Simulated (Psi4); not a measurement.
# C2H6S (dimethyl sulfide) at r2SCAN/cc-pVDZ

Aim: the vertical singlet–triplet gap of C2H6S (dimethyl sulfide) at r2SCAN/cc-pVDZ, from 2 runs. 

Program for the calculation: Psi4 1.11.

1 further run of the same task is left out (set aside as unsound or not needed).

**Experimental background.**

NIST CCCBDB quotes, for the gas: dipole moment 1.5 D.

The runs below are set against these values where they give the same quantity.

### 1 The molecule

C2H6S has 9 atoms, charge 0, and is taken as a singlet. As SMILES, `CSC`. The shape is that of a PBE0-D4/def2-TZVP optimisation.

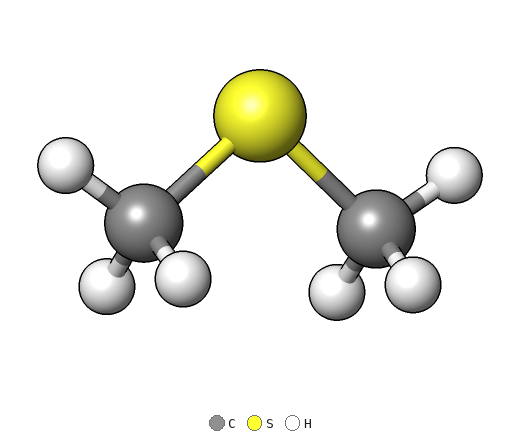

The structure, seen from a chosen angle (carbon grey, sulfur yellow, hydrogen white).

### 2 Energy and gradient at r2SCAN/cc-pVDZ

run.py reads:

```python
import psi4

psi4.set_memory('1600 MB')
psi4.set_num_threads(1)
psi4.core.set_output_file('c2h6s.out', False)

m = psi4.geometry("""
0 1
C     -0.474900     1.046900    -0.732500
S      0.826500    -0.185400    -0.836000
C      0.522600    -1.063400     0.700100
H     -1.461300     0.579200    -0.706700
H     -0.404700     1.666000    -1.627400
H     -0.347400     1.684100     0.145100
H     -0.474300    -1.508800     0.710500
H      1.262800    -1.861300     0.767400
H      0.639300    -0.403800     1.562500
symmetry c1
no_reorient
no_com
""")

psi4.set_options({
    'basis': 'cc-pVDZ',
    'puream': True,
    'e_convergence': 1e-09,
    'd_convergence': 1e-08,
    'scf_type': 'pk',
    'dft_radial_points': 99,
    'dft_spherical_points': 590,
})

E, wfn = psi4.gradient("r2scan", molecule=m, return_wfn=True)
psi4.oeprop(wfn, "WIBERG_LOWDIN_INDICES", "MULLIKEN_CHARGES", "MAYER_INDICES", title="R2SCAN")
print('gradient / Eh bohr^-1')
print(E.np.round(6))
print(f'energy = {wfn.energy():.10f} Eh')
```

Command:

```
$ python run.py
```

c2h6s.out:

```text
[...]
  Running in c1 symmetry.
[...]
  Nuclear repulsion =  111.397065897572247
[...]
  Multiplicity = 1
[...]
  Nalpha       = 17
  Nbeta        = 17
[...]
    Number of basis functions: 76
[...]
   @RKS iter   1:  -477.61074097417622   -1.15843e-01   1.01689e-02 DIIS/ADIIS
[...]
   @RKS iter  11:  -477.93077699683585   -4.37694e-12   8.42881e-09 DIIS
[...]
    Orbital Energies [Eh]
    ---------------------
    Doubly Occupied:
       1A    -88.538566     2A    -10.067292     3A    -10.067275
       4A     -7.838556     5A     -5.786135     6A     -5.781972
       7A     -5.774079     8A     -0.764764     9A     -0.673292
      10A     -0.560269    11A     -0.409403    12A     -0.406570
      13A     -0.395326    14A     -0.374163    15A     -0.335059
      16A     -0.284091    17A     -0.188313
[...]
  @RKS Final Energy:  -477.93077699683585
   => Energetics <=
    Nuclear Repulsion Energy =            111.3970658975722472
    One-Electron Energy =                -877.3458084287253769
    Two-Electron Energy =                 326.7353794322213503
    DFT Exchange-Correlation Energy =     -38.7174138979040450
    Empirical Dispersion Energy =           0.0000000000000000
    VV10 Nonlocal Energy =                  0.0000000000000000
    Total Energy =                       -477.9307769968358457
[...]
 Multipole Moments:
 ------------------------------------------------------------------------------------
     Multipole            Electronic (a.u.)      Nuclear  (a.u.)        Total (a.u.)
 ------------------------------------------------------------------------------------
 L = 1.  Multiply by 2.5417464519 to convert [e a0] to [Debye]
 Dipole X            :        -24.4743890           24.0460091           -0.4283800
 Dipole Y            :          5.5936156           -5.4991030            0.0945126
 Dipole Z            :         24.4729449          -24.0354266            0.4375183
 Magnitude           :                                                    0.6195679
[...]
  -Total Gradient:
     Atom            X                  Y                   Z
    ------   -----------------  -----------------  -----------------
       1        0.000802956785    -0.000622609139    -0.000267522033
       2       -0.008313349813     0.001826706382     0.008489179733
       3        0.000315929817     0.000358093459    -0.000928766707
       4        0.006260134026     0.002631242498    -0.000195363838
       5       -0.000338202515    -0.003497190278     0.004975842380
       6       -0.000530475022    -0.004090976898    -0.005370487949
       7        0.006178859935     0.002872663931    -0.000354163799
       8       -0.004108763796     0.004472829205    -0.000434658432
       9       -0.000637803784    -0.003868891411    -0.005535362929
[...]
  Mulliken Charges: (a.u.)
   Center  Symbol    Alpha    Beta     Spin     Total
       1     C     3.07260  3.07260  0.00000 -0.14520
       2     S     8.05427  8.05427  0.00000 -0.10853
       3     C     3.07259  3.07259  0.00000 -0.14518
       4     H     0.46792  0.46792  0.00000  0.06416
       5     H     0.46442  0.46442  0.00000  0.07115
       6     H     0.46792  0.46792  0.00000  0.06416
       7     H     0.46792  0.46792  0.00000  0.06415
       8     H     0.46443  0.46443  0.00000  0.07115
       9     H     0.46792  0.46792  0.00000  0.06415
   Total alpha = 17.00000, Total beta = 17.00000, Total charge = -0.00000
[...]
```

On the terminal:

```text
gradient / Eh bohr^-1
[[ 0.000803 -0.000623 -0.000268]
 [-0.008313  0.001827  0.008489]
 [ 0.000316  0.000358 -0.000929]
 [ 0.00626   0.002631 -0.000195]
 [-0.000338 -0.003497  0.004976]
 [-0.00053  -0.004091 -0.00537 ]
 [ 0.006179  0.002873 -0.000354]
 [-0.004109  0.004473 -0.000435]
 [-0.000638 -0.003869 -0.005535]]
energy = -477.9307769968 Eh
```

Run time: 29 s. Hardware: 1 thread of AMD EPYC 9R45 (Zen 5), shared host; peak memory 1.3 GiB.

### 3 The triplet at the same level

c2h6s.json reads:

```json
{
  "schema_name": "qcschema_input",
  "schema_version": 1,
  "molecule": {
    "schema_name": "qcschema_molecule",
    "schema_version": 2,
    "symbols": ["C", "S", "C", "H", "H", "H", "H", "H", "H"],
    "geometry": [-0.89743094, 1.97835428, -1.38422439, 1.56185864, -0.35035522, -1.57981104, 0.98757087, -2.00953476, 1.32299726, -2.76145679, 1.09452937, -1.33546945, -0.76477216, 3.14828372, -3.0753403, -0.65649086, 3.18248777, 0.27419926, -0.8962971, -2.85121878, 1.34265041, 2.38634615, -3.51734724, 1.45017583, 1.20810191, -0.76307141, 2.95269707],
    "molecular_charge": 0,
    "molecular_multiplicity": 3,
    "fix_symmetry": "c1",
    "fix_com": true,
    "fix_orientation": true
  },
  "driver": "gradient",
  "model": {
    "method": "r2scan",
    "basis": "cc-pVDZ"
  },
  "keywords": {
    "reference": "uks",
    "puream": true,
    "e_convergence": 1e-09,
    "d_convergence": 1e-08,
    "scf_type": "pk",
    "dft_radial_points": 99,
    "dft_spherical_points": 590,
    "maxiter": 200,
    "scf_properties": ["DIPOLE", "MULLIKEN_CHARGES", "QUADRUPOLE"]
  }
}
```

Command:

```
$ psi4 --qcschema c2h6s.json -n 1 --memory 1600MB
```

stdout, cut to the lines that bear on the results:

```text
[...]
  Running in c1 symmetry.
[...]
  Nuclear repulsion =  111.397065927313164
[...]
  Multiplicity = 3
[...]
  Nalpha       = 18
  Nbeta        = 16
[...]
    Number of basis functions: 76
[...]
   @UKS iter   1:  -477.36459602374993    1.30302e-01   1.09823e-02 DIIS/ADIIS
[...]
   @UKS iter  12:  -477.73475705124980   -1.01750e-11   9.59527e-09 DIIS
[...]
   @S^2 Observed:                2.004914415E+00
[...]
  @UKS Final Energy:  -477.73475705124980
   => Energetics <=
    Nuclear Repulsion Energy =            111.3970659273131645
    One-Electron Energy =                -876.4127304586675109
    Two-Electron Energy =                 325.9899255201844426
    DFT Exchange-Correlation Energy =     -38.7090180400799255
    Empirical Dispersion Energy =           0.0000000000000000
    VV10 Nonlocal Energy =                  0.0000000000000000
    Total Energy =                       -477.7347570512498010
[...]
 Multipole Moments:
[...]
  Mulliken Charges: (a.u.)
   Center  Symbol    Alpha    Beta     Spin     Total
       1     C     3.09777  3.04404  0.05373 -0.14181
       2     S     8.77481  7.21715  1.55766  0.00805
       3     C     3.09773  3.04405  0.05367 -0.14178
       4     H     0.51536  0.44102  0.07434  0.04362
       5     H     0.48414  0.46534  0.01880  0.05051
       6     H     0.51536  0.44101  0.07434  0.04363
       7     H     0.51533  0.44102  0.07431  0.04364
       8     H     0.48414  0.46534  0.01880  0.05052
       9     H     0.51536  0.44102  0.07435  0.04362
   Total alpha = 18.00000, Total beta = 16.00000, Total charge = -0.00000
[...]
  -Total Gradient:
     Atom            X                  Y                   Z
    ------   -----------------  -----------------  -----------------
       1        0.033421367147    -0.021301290183    -0.016106370444
       2       -0.078452244302     0.017320987794     0.080125573635
       3        0.018701999710     0.009764533448    -0.037189341838
       4        0.014115794757     0.002449743935    -0.004269398550
       5       -0.003952912919     0.000816457190     0.004106443733
       6        0.003775773331    -0.007795862271    -0.012158755774
       7        0.013397625500     0.004031489497    -0.005332428582
       8       -0.004010609830     0.000935182458     0.004026797298
       9        0.003037292081    -0.006228714179    -0.013237313968
[...]
```

Wall time 48 s (1 thread of AMD EPYC 9R45 (Zen 5), shared host); peak memory 1.3 GiB.

### 4 What came out

At r2SCAN/cc-pVDZ:

```
                                        quantity          value
                           singlet: total energy  -477.93078 Eh
                          singlet: dipole moment         1.57 D
                            singlet: HOMO energy       -5.12 eV
                            singlet: LUMO energy        0.85 eV
                          singlet: HOMO–LUMO gap        5.97 eV
               singlet: largest force on an atom     0.618 eV/Å
                           triplet: total energy  -477.73476 Eh
                          triplet: dipole moment         1.11 D
     triplet: HOMO energy (highest over α and β)       -0.24 eV
                                   triplet: ⟨S²⟩          2.005
               triplet: largest force on an atom     5.835 eV/Å
vertical energy of the triplet above the singlet       5.334 eV
```

At this shape the triplet lies 5.33 eV (515 kJ/mol) above the singlet. The largest force (singlet) is 0.62 eV/Å: the shape isn't a stationary point for this species at this level. At r2SCAN/cc-pVDZ: Experiment gives 1.50 D for the dipole moment (NIST CCCBDB), so the computed value is 0.07 D (5 %) too high. Mulliken charges (triplet) run from -0.14 on C1 to +0.05 on H8.
